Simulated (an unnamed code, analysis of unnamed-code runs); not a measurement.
**The self-interstitial Zn_i (6-fold void) in Li2ZnCl4 (Fd-3m) at charge 0**

Wanted: the geometry of Zn_i (6-fold void) at charge 0 in Li2ZnCl4 (Fd-3m), and the states that it brings. We take a cell of 56 host atoms with 1 Zn put in.

Main program and level: unnamed code; plane-wave PAW DFT, PBEsol; relaxation and single points of a defect supercell.

### 1. The structure

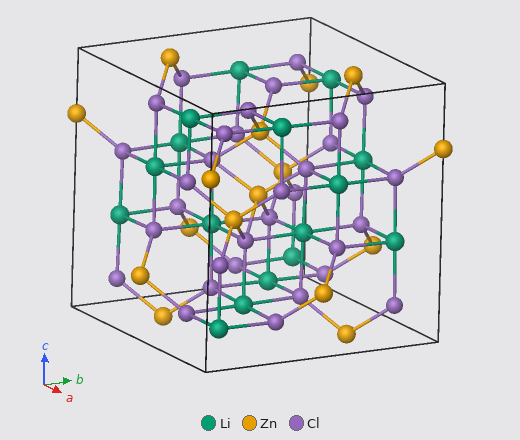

The cell as given, slightly off an axis (lithium teal, zinc orange, chlorine purple). Some periodic images of atoms are drawn too.

The cell holds 57 atoms: 16 Li, 9 Zn and 32 Cl. Its edges and angles: a = 10.232 Å, b = 10.232 Å, c = 10.232 Å, α = 90.0°, β = 90.0°, γ = 90.0°. It derives from Li2ZnCl4 (space group Fd-3m). Nearest the centre at fractional (0.500, 0.500, 0.753): Zn57 at 0.00 Å, Cl26 at 2.22 Å, Cl51 at 2.22 Å, Cl29 at 2.22 Å, Cl48 at 2.22 Å, Li12 at 2.23 Å, Li1 at 2.23 Å, Zn20 at 2.52 Å.

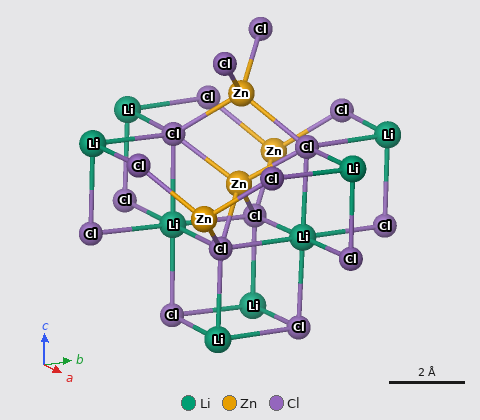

The atoms within 5 Å of the centre.

Screening for the image-charge correction: ε∞ = 3.24, ε0 = 8.04, from a response run on this crystal (DFPT, PBEsol) at that run's own cell.

The cell's shortest repeat is 10.2 Å.

### 2. Relaxation, PBEsol

Random displacements of about 0.05 Å break the site symmetry at the start, so that the relaxation can reach a distorted minimum if there is one. Forces are taken at the zone centre alone.

File q0.relax_smeared/input.yaml:

```yaml
crystal:
  lattice:
    - [10.23227833, 0.0, 0.0]
    - [0.0, 10.23227833, 0.0]
    - [0.0, 0.0, 10.23227833]
  atoms:
    - { symbol: Li, position: [0.375, 0.375, 0.625] }
    - { symbol: Li, position: [0.375, 0.875, 0.125] }
    - { symbol: Li, position: [0.875, 0.375, 0.125] }
    - { symbol: Li, position: [0.875, 0.875, 0.625] }
    - { symbol: Li, position: [0.375, 0.125, 0.875] }
    - { symbol: Li, position: [0.375, 0.625, 0.375] }
    - { symbol: Li, position: [0.875, 0.125, 0.375] }
    - { symbol: Li, position: [0.875, 0.625, 0.875] }
    - { symbol: Li, position: [0.125, 0.125, 0.625] }
    - { symbol: Li, position: [0.125, 0.625, 0.125] }
    - { symbol: Li, position: [0.625, 0.125, 0.125] }
    - { symbol: Li, position: [0.625, 0.625, 0.625] }
    - { symbol: Li, position: [0.125, 0.375, 0.875] }
    - { symbol: Li, position: [0.125, 0.875, 0.375] }
    - { symbol: Li, position: [0.625, 0.375, 0.375] }
    - { symbol: Li, position: [0.625, 0.875, 0.875] }
    - { symbol: Zn, position: [0.0, 0.0, 0.0] }
    - { symbol: Zn, position: [0.0, 0.5, 0.5] }
    - { symbol: Zn, position: [0.5, 0.0, 0.5] }
    - { symbol: Zn, position: [0.5, 0.5, 0.0] }
    - { symbol: Zn, position: [0.25, 0.25, 0.25] }
    - { symbol: Zn, position: [0.25, 0.75, 0.75] }
    - { symbol: Zn, position: [0.75, 0.25, 0.75] }
    - { symbol: Zn, position: [0.75, 0.75, 0.25] }
    - { symbol: Cl, position: [0.37837204, 0.12162796, 0.12162796] }
    - { symbol: Cl, position: [0.37837204, 0.62162796, 0.62162796] }
    - { symbol: Cl, position: [0.87837204, 0.12162796, 0.62162796] }
    - { symbol: Cl, position: [0.87837204, 0.62162796, 0.12162796] }
    - { symbol: Cl, position: [0.37162796, 0.37162796, 0.87162796] }
    - { symbol: Cl, position: [0.37162796, 0.87162796, 0.37162796] }
    - { symbol: Cl, position: [0.87162796, 0.37162796, 0.37162796] }
    - { symbol: Cl, position: [0.87162796, 0.87162796, 0.87162796] }
    - { symbol: Cl, position: [0.37837204, 0.37837204, 0.37837204] }
    - { symbol: Cl, position: [0.37837204, 0.87837204, 0.87837204] }
    - { symbol: Cl, position: [0.87837204, 0.37837204, 0.87837204] }
    - { symbol: Cl, position: [0.87837204, 0.87837204, 0.37837204] }
    - { symbol: Cl, position: [0.37162796, 0.12837204, 0.62837204] }
    - { symbol: Cl, position: [0.37162796, 0.62837204, 0.12837204] }
    - { symbol: Cl, position: [0.87162796, 0.12837204, 0.12837204] }
    - { symbol: Cl, position: [0.87162796, 0.62837204, 0.62837204] }
    - { symbol: Cl, position: [0.12837204, 0.37162796, 0.62837204] }
    - { symbol: Cl, position: [0.12837204, 0.87162796, 0.12837204] }
    - { symbol: Cl, position: [0.62837204, 0.37162796, 0.12837204] }
    - { symbol: Cl, position: [0.62837204, 0.87162796, 0.62837204] }
    - { symbol: Cl, position: [0.12837204, 0.12837204, 0.87162796] }
    - { symbol: Cl, position: [0.12837204, 0.62837204, 0.37162796] }
    - { symbol: Cl, position: [0.62837204, 0.12837204, 0.37162796] }
    - { symbol: Cl, position: [0.62837204, 0.62837204, 0.87162796] }
    - { symbol: Cl, position: [0.12162796, 0.37837204, 0.12162796] }
    - { symbol: Cl, position: [0.12162796, 0.87837204, 0.62162796] }
    - { symbol: Cl, position: [0.62162796, 0.37837204, 0.62162796] }
    - { symbol: Cl, position: [0.62162796, 0.87837204, 0.12162796] }
    - { symbol: Cl, position: [0.12162796, 0.12162796, 0.37837204] }
    - { symbol: Cl, position: [0.12162796, 0.62162796, 0.87837204] }
    - { symbol: Cl, position: [0.62162796, 0.12162796, 0.87837204] }
    - { symbol: Cl, position: [0.62162796, 0.62162796, 0.37837204] }
  supercell: [1, 1, 1]
  defects: [{ interstitial: { symbol: Zn, position: [0.5, 0.5, 0.753276] } }]
basis:
  ecutwfc: 420
  xc_grid: 2
hamiltonian:
  xc: pbesol
  pseudopotentials: { kind: paw, paw: { folder: soft_1 }, xc_functional: pbe }
kpoints:
  mp_grid: { grid: [1, 1, 1] }
scf:
  occupations: { method: fermi_dirac, width: 0.01 }
  max_iter: 80
output:
  forces: true
  charged_corrections: { epsilon: 3.24, static_epsilon: 8.04 }
relax:
  f_tol: 0.01
  max_steps: 80
  random_displacement: { amplitude: 0.05, seed: 5661 }
checkpoint:
  write: "../q0.relax_smeared.run"
  compress: false
  write_wavefunctions: true
  write_every: 100000
```

Launch:

```sh
dft run input.yaml --threads 4 --pin off --max-ram 7536MiB --backend cpu --events-out ev --progress --plain --runs-dir out
```

Numbers of over 12 decimals in the logs are rounded to 6 here.

Output:

```text
[... repeated set-up lines and file paths are left out, and long positions are rounded to six places ...]
Engine: dft, aarch64-unknown-linux-gnu
Pseudopotentials: kind: paw
Pseudopotential: Li, paw, valence charge 3, recommended cutoff 420 eV (normal), soft_1/Li.paw
Pseudopotential: Zn, paw, valence charge 12, recommended cutoff 420 eV (normal), soft_1/Zn.paw
Pseudopotential: Cl, paw, valence charge 7, recommended cutoff 420 eV (normal), soft_1/Cl.paw
Functional definition: PBEsol
  exchange = pbesol_x
  correlation = pbesol_c
Crystal: 57 atoms, lattice volume = 1071.315 Å³
Basis set: ecut = 420 eV, 20863 PW (Γ), exchange–correlation on 144×144×144 points (8 copies of the dense FFT grid, shifted against one another)
Bands: 247, of which v1, the nominal top of the filled ones, is band 190 counted from 1 (189 counted from 0)
Symmetry: 1 space group operations
k-points: 1
Non-local potential: Li, projectors of the file, l = 0: 3, l = 1: 2, l = 2: 1
Non-local potential: Zn, projectors of the file, l = 0: 2, l = 1: 2, l = 2: 3, l = 3: 1
Non-local potential: Cl, projectors of the file, l = 0: 2, l = 1: 2, l = 2: 1
PAW form: soft (Blöchl's): semilocal exchange-correlation on the pseudo side does not see the compensation charge
PAW frozen core: Zn, regenerated for the run's functional, and the local potential with it (the file was generated under x = pbe(κ = 0.804, μ = 0.219515), c = pbe(β = 0.066725))
PAW frozen core: Cl, regenerated for the run's functional, and the local potential with it (the file was generated under x = pbe(κ = 0.804, μ = 0.219515), c = pbe(β = 0.066725))
PAW one-centre angular grid: Li, 110 points (default); XC on 64 Gauss nodes
PAW one-centre angular grid: Zn, 590 points (default); XC on 64 Gauss nodes
PAW one-centre angular grid: Cl, 110 points (default); XC on 64 Gauss nodes
Initial density: superposition of atomic densities (chi_scale 0.1, normalization cell, long waves kept (reshape's long-wave potential 0.45 eV rms))
Initial wavefunctions: pseudopotential atomic-orbital guess
Functional: x = pbesol(κ = 0.804, μ = 0.123457), c = pbesol(β = 0.046)
SCF iter   1: F=—  HF=-66821.832623 eV  |F-HF|=—  |Δ(HF+E_count)|=         —  Δρ=8.77e-2  dr2=6.19e1  ethr=3.10e-3  ⟨swp⟩=7.0  Hψ=1263  notcnv=0  defer=48
preconditioner: auto → Resta (q_TF=auto, 2.295 Å⁻¹)  ε∞=3.4  [insulator: Δε(μ)=0.346 eV  Ē_g=13.627 eV  σ=0.010 eV  W_gap=1.00  n_scr=202 (ndim 8)  ℏωp=21.2 eV  f_vac=0.000  D(μ)=0.00/eV (n_scr^D=0)  ε∞_Penn≈3.4]
SCF iter   2: F=—  HF=-66803.072224 eV  |F-HF|=—  |Δ(HF+E_count)|=    1.88e1  Δρ=1.49e-2  dr2=3.17e0  ethr=3.10e-3  ⟨swp⟩=4.0  Hψ=710  notcnv=0  defer=52
SCF iter   3: F=—  HF=-66801.089947 eV  |F-HF|=—  |Δ(HF+E_count)|=    1.98e0  Δρ=1.07e-2  dr2=1.49e0  ethr=8.34e-4  ⟨swp⟩=3.0  Hψ=468  notcnv=0  defer=52
SCF iter   4: F=—  HF=-66800.961505 eV  |F-HF|=—  |Δ(HF+E_count)|=   1.28e-1  Δρ=6.45e-3  dr2=2.47e-1  ethr=3.93e-4  ⟨swp⟩=5.0  Hψ=349  notcnv=0  defer=52
SCF iter   5: F=—  HF=-66801.120351 eV  |F-HF|=—  |Δ(HF+E_count)|=   1.59e-1  Δρ=4.50e-3  dr2=1.27e-1  ethr=6.51e-5  ⟨swp⟩=3.0  Hψ=437  notcnv=0  defer=52
SCF iter   6: F=—  HF=-66801.068993 eV  |F-HF|=—  |Δ(HF+E_count)|=   5.14e-2  Δρ=1.53e-3  dr2=1.40e-2  ethr=3.34e-5  ⟨swp⟩=5.0  Hψ=490  notcnv=0  defer=52
SCF iter   7: F=—  HF=-66801.066250 eV  |F-HF|=—  |Δ(HF+E_count)|=   2.74e-3  Δρ=4.11e-4  dr2=1.26e-3  ethr=3.69e-6  ⟨swp⟩=3.0  Hψ=343  notcnv=0  defer=52
SCF iter   8: F=—  HF=-66801.069355 eV  |F-HF|=—  |Δ(HF+E_count)|=   3.11e-3  Δρ=1.12e-4  dr2=2.41e-4  ethr=3.33e-7  ⟨swp⟩=2.0  Hψ=394  notcnv=0  defer=52
SCF iter   9: F=—  HF=-66801.069465 eV  |F-HF|=—  |Δ(HF+E_count)|=   1.10e-4  Δρ=5.86e-5  dr2=2.50e-5  ethr=6.35e-8  ⟨swp⟩=2.0  Hψ=337  notcnv=0  defer=52
SCF iter  10: F=—  HF=-66801.069464 eV  |F-HF|=—  |Δ(HF+E_count)|=   1.01e-6  Δρ=1.96e-5  dr2=2.68e-6  ethr=6.58e-9  ⟨swp⟩=2.0  Hψ=337  notcnv=0  defer=52
SCF iter  11: F=-66801.069465 eV  HF=-66801.069465 eV  |F-HF|=5.17e-7  |Δ(HF+E_count)|=   9.81e-7  Δρ=8.22e-6  dr2=5.55e-7  ethr=6.58e-10  ⟨swp⟩=5.0  Hψ=760  notcnv=0
SCF 1 converged in 11 iterations: F = -66801.069465 eV  dr2 = 5.55e-7
  greatest PAW one-centre occupation: 1.000 electrons in one spin orbital (limit 2), on the Li atom at site 11 (counted from 0), in its partial waves of l = 0
relax step   1: F+E_penalty+E_count = -66801.06946535 eV  Δ(F+E_penalty+E_count) = +0.000e0 eV  max|allowed force component| = 2.109e0 eV/Å  Δτ_max = 0.0000 Å  (11 SCF iters, dr2 threshold 2.50e-6 eV, accepted)
[... the SCF cycles and remarks between the steps are left out from here to the last step ...]
relax step   2: F+E_penalty+E_count = -66802.61364612 eV  Δ(F+E_penalty+E_count) = -1.544e0 eV  max|allowed force component| = 1.276e0 eV/Å  Δτ_max = 0.1727 Å  (6 SCF iters, dr2 threshold 1.00e-4 eV, accepted)
relax step   3: F+E_penalty+E_count = -66803.57774678 eV  Δ(F+E_penalty+E_count) = -9.641e-1 eV  max|allowed force component| = 1.276e0 eV/Å  Δτ_max = 0.2000 Å  (7 SCF iters, dr2 threshold 1.00e-4 eV, accepted)
relax step   4: F+E_penalty+E_count = -66804.30110636 eV  Δ(F+E_penalty+E_count) = -7.234e-1 eV  max|allowed force component| = 1.125e0 eV/Å  Δτ_max = 0.1932 Å  (6 SCF iters, dr2 threshold 1.00e-4 eV, accepted)
relax step   5: F+E_penalty+E_count = -66804.72575155 eV  Δ(F+E_penalty+E_count) = -4.246e-1 eV  max|allowed force component| = 7.520e-1 eV/Å  Δτ_max = 0.1948 Å  (6 SCF iters, dr2 threshold 1.00e-4 eV, accepted)
relax step   6: F+E_penalty+E_count = -66804.88277223 eV  Δ(F+E_penalty+E_count) = -1.570e-1 eV  max|allowed force component| = 2.412e-1 eV/Å  Δτ_max = 0.2000 Å  (6 SCF iters, dr2 threshold 1.00e-4 eV, accepted)
relax step   7: F+E_penalty+E_count = -66804.82442887 eV  Δ(F+E_penalty+E_count) = +5.834e-2 eV  max|allowed force component| = 3.034e-1 eV/Å  Δτ_max = 0.1234 Å  (7 SCF iters, dr2 threshold 5.98e-6 eV, rejected (line search))
relax step   8: F+E_penalty+E_count = -66804.92906681 eV  Δ(F+E_penalty+E_count) = -4.629e-2 eV  max|allowed force component| = 7.219e-2 eV/Å  Δτ_max = 0.0617 Å  (9 SCF iters, accepted)
relax step   9: F+E_penalty+E_count = -66804.93776341 eV  Δ(F+E_penalty+E_count) = -8.697e-3 eV  max|allowed force component| = 7.127e-2 eV/Å  Δτ_max = 0.0624 Å  (8 SCF iters, dr2 threshold 4.67e-7 eV, accepted)
relax step  10: F+E_penalty+E_count = -66804.93932397 eV  Δ(F+E_penalty+E_count) = -1.561e-3 eV  max|allowed force component| = 2.163e-2 eV/Å  Δτ_max = 0.0164 Å  (6 SCF iters, dr2 threshold 4.55e-7 eV, accepted)
relax step  11: F+E_penalty+E_count = -66804.93940910 eV  Δ(F+E_penalty+E_count) = -8.514e-5 eV  max|allowed force component| = 1.070e-2 eV/Å  Δτ_max = 0.0098 Å  (6 SCF iters, accepted)
SCF iter   1: F=—  HF=-66804.937974 eV  |F-HF|=—  |Δ(HF+E_count)|=         —  Δρ=1.47e-4  dr2=1.70e-4  ethr=6.91e-7  ⟨swp⟩=5.0  Hψ=673  notcnv=0  defer=49
SCF iter   2: F=—  HF=-66804.937954 eV  |F-HF|=—  |Δ(HF+E_count)|=   1.92e-5  Δρ=7.71e-5  dr2=4.43e-5  ethr=4.46e-8  ⟨swp⟩=2.0  Hψ=286  notcnv=0  defer=50
SCF iter   3: F=—  HF=-66804.939468 eV  |F-HF|=—  |Δ(HF+E_count)|=   1.51e-3  Δρ=2.41e-5  dr2=3.75e-6  ethr=1.17e-8  ⟨swp⟩=2.0  Hψ=386  notcnv=0  defer=50
SCF iter   4: F=—  HF=-66804.939466 eV  |F-HF|=—  |Δ(HF+E_count)|=   1.26e-6  Δρ=9.57e-6  dr2=8.30e-7  ethr=9.88e-10  ⟨swp⟩=2.0  Hψ=338  notcnv=0  defer=50
SCF iter   5: F=-66804.939466 eV  HF=-66804.939466 eV  |F-HF|=3.77e-8  |Δ(HF+E_count)|=   3.91e-8  Δρ=2.57e-6  dr2=9.50e-8  ethr=2.63e-11  ⟨swp⟩=3.0  Hψ=930  notcnv=0
SCF 12 converged in 5 iterations: F = -66804.939466 eV  dr2 = 9.50e-8
relax step  12: F+E_penalty+E_count = -66804.93946639 eV  Δ(F+E_penalty+E_count) = -5.728e-5 eV  max|allowed force component| = 3.568e-3 eV/Å  Δτ_max = 0.0049 Å  (5 SCF iters, accepted)
NSCF: frozen V_eff on 1 k-points
the band table was solved once a step of the walk had ended and its energy, with any forces and stress, was formed, with the checks that follow a solve (1197 applications of the Hamiltonian). They found nothing against the state; [...]
SCF converged after 5 iterations
Free energy (F): -66804.939466 eV
Harris-Foulkes:  -66804.939466 eV  (|F-HF|=3.77e-8)
Internal energy: -66804.939466 eV  (E = F + TS)
E sigma→0 (E₀):  -66804.939466 eV
Fermi energy:    5.651449 eV
--- Per-component energies (eV) ---
  E_band       = -2047.492896
  E_kinetic    = 6494.112618
  E_local      = -30441.347757  (includes V_loc(G=0)·N_el)
  E_nonlocal   = 8113.511041
  E_hartree    = 11159.519926
  E_xc         = -4253.305505
  E_vxc        = -4369.737854  (∫ρ·V_xc dr)
  E_paw        = -37648.781835  (= ΣΔE_a)
  E_vpaw       = -4163.073751  (= ΣTr[D̂ρ^β])
  E_aug_tail   = 0.005301  (compensation charges beyond the density's cutoff)
  E_ewald      = -20238.339289
  E_core_change = 9.686033  (= ΣΔE_core)
  E_smearing   = -0.000000  (= −TS)
  E_closure    = 0.000000  (closes the sum)
  Σ components = -66804.939466   (vs F -66804.939466, Δ=0.00e0)
--- Forces (eV/Å), atoms counted from 1 ---
  atom   1  Li    -0.00001496     0.00008247     0.00036122
  atom   2  Li    -0.00009683     0.00010153     0.00025748
  [... 9 atoms left out ...]
  atom  12  Li     0.00024319     0.00033283    -0.00020793
  [... 7 atoms left out ...]
  atom  20  Zn    -0.00039187    -0.00021536     0.00320236
  [... 1 atom left out ...]
  atom  22  Zn    -0.00047623     0.00055102    -0.00015299
  atom  23  Zn     0.00069849    -0.00059615     0.00002141
  [... 2 atoms left out ...]
  atom  26  Cl    -0.00031686     0.00014316     0.00044339
  [... 2 atoms left out ...]
  atom  29  Cl     0.00001959     0.00019539     0.00016133
  [... 18 atoms left out ...]
  atom  48  Cl     0.00021774     0.00040905    -0.00024433
  [... 2 atoms left out ...]
  atom  51  Cl     0.00013188    -0.00027763     0.00068274
  [... 5 atoms left out ...]
  atom  57  Zn    -0.00020789    -0.00074632    -0.00356815
  max |Σ_I F_I| component: 5.11e-5 eV/Å
--- Band table (eV) ---
  k-point 0: bands = ["-40.5244", "-40.5236", "-40.4987", "-40.4981", [... 239 left out ...] "12.0385", "12.0435", "12.1408", "12.1783"]
--- Relaxed structure (12 steps of the walk, 11 accepted, 0 SCFs on fresh bases) ---
  F+E_penalty+E_count = -66804.93946639 eV   max|allowed force component| = 3.568e-3 eV/Å
  atoms:
    - { symbol: Li, position: [0.343097, 0.343169, 0.604114] }
    - { symbol: Li, position: [0.375377, 0.874032, 0.128632] }
    [... 9 atoms left out ...]
    - { symbol: Li, position: [0.656571, 0.656646, 0.604165] }
    [... 7 atoms left out ...]
    - { symbol: Zn, position: [0.499835, 0.499971, 0.036952] }
    [... 1 atom left out ...]
    - { symbol: Zn, position: [0.246332, 0.753454, 0.756906] }
    - { symbol: Zn, position: [0.753262, 0.246521, 0.756878] }
    [... 2 atoms left out ...]
    - { symbol: Cl, position: [0.383285, 0.616518, 0.637801] }
    [... 2 atoms left out ...]
    - { symbol: Cl, position: [0.331192, 0.331310, 0.831992] }
    [... 18 atoms left out ...]
    - { symbol: Cl, position: [0.668472, 0.668589, 0.832041] }
    [... 2 atoms left out ...]
    - { symbol: Cl, position: [0.616332, 0.383469, 0.637790] }
    [... 5 atoms left out ...]
    - { symbol: Zn, position: [0.499742, 0.500043, 0.815704] }
```

Wall time 82 s (4 threads of Arm Neoverse V1, shared host); peak memory 1.1 GiB.

Step by step:

| step | energy less that of the first step (eV) | largest force component (eV/Å) |
| --- | --- | --- |
| 1 | 0.0000 | 2.1094 |
| 2 | -1.5442 | 1.2764 |
| 3 | -2.5083 | 1.2764 |
| 4 | -3.2316 | 1.1247 |
| 5 | -3.6563 | 0.7520 |
| 6 | -3.8133 | 0.2412 |
| 7 | -3.7550 | 0.3034 |
| 8 | -3.8596 | 0.0722 |
| 9 | -3.8683 | 0.0713 |
| 10 | -3.8699 | 0.0216 |
| 11 | -3.8699 | 0.0107 |
| 12 | -3.8700 | 0.0036 |

Relaxation step 7 was tried and not accepted.

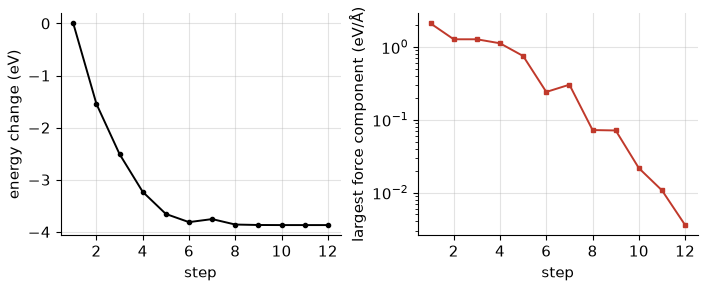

Energy and largest force along the relaxation.

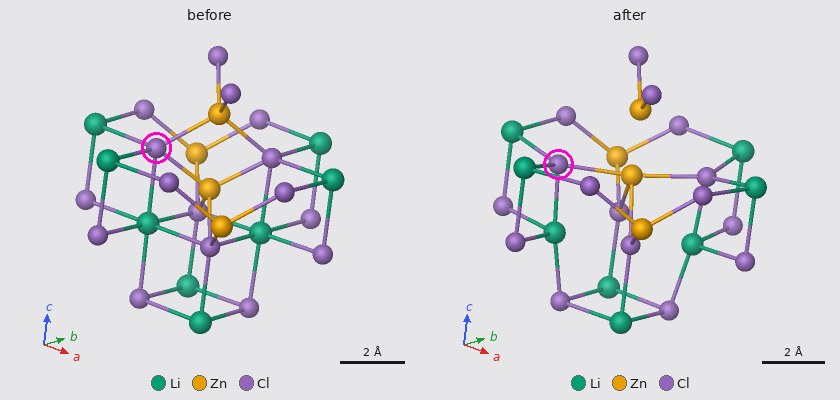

Before and after: the atoms that start within 5 Å of the centre. Cl29, which moves most, is ringed if it is among them.

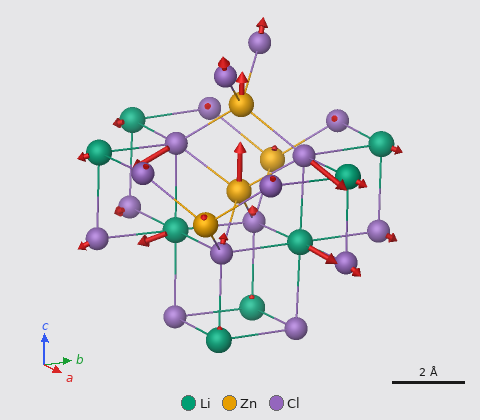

Displacements in the relaxation from the typed sites near the centre, exaggerated, the mean shift taken out; the longest in the cell stands for 0.71 Å.

The atoms that moved most (Å, from the sites as typed, ahead of the random displacement, the mean shift of all atoms taken out):

| atom | dx | dy | dz | length |
| --- | --- | --- | --- | --- |
| Cl29 | -0.412 | -0.412 | -0.409 | 0.712 |
| Cl48 | 0.412 | 0.412 | -0.409 | 0.712 |
| Zn57 | -0.001 | 0.001 | 0.635 | 0.635 |
| Li1 | -0.325 | -0.325 | -0.217 | 0.508 |
| Li12 | 0.325 | 0.324 | -0.217 | 0.508 |
| Zn20 | 0.000 | 0.000 | 0.375 | 0.375 |
| Cl38 | -0.084 | 0.084 | 0.234 | 0.262 |
| Cl43 | 0.084 | -0.084 | 0.234 | 0.262 |

The largest force component ends at 0.0036 eV/Å, within the tolerance of 0.01 eV/Å. The energy fell by 3.87 eV, counted from the randomly displaced start.

Neighbours of Zn57 at the end:

| atom | distance (Å) |
| --- | --- |
| Zn20 | 2.264 |
| Cl48 | 2.446 |
| Cl29 | 2.446 |
| Cl26 | 2.481 |
| Cl51 | 2.482 |
| Li12 | 3.135 |
| Li1 | 3.136 |
| Zn22 | 3.716 |
| Zn23 | 3.718 |

(Part 1 of 2 ends here.)

[Logs are printed without paths, hosts, clocks, repeated set-up lines and the standing remarks that a program may print on its own settings, such as how far it seeks lower states.]

[Hosts, paths, dates, database ids (printed as entryN), source tags and the programs' standing remarks are cut or masked in the printed files.]

[A defect's name tells the site on which it was built; relaxed atoms can leave that site.]

[For some hosts the program warned that the k-mesh of the response run may be too coarse for force constants and the static dielectric constant; such warnings are not shown here.]
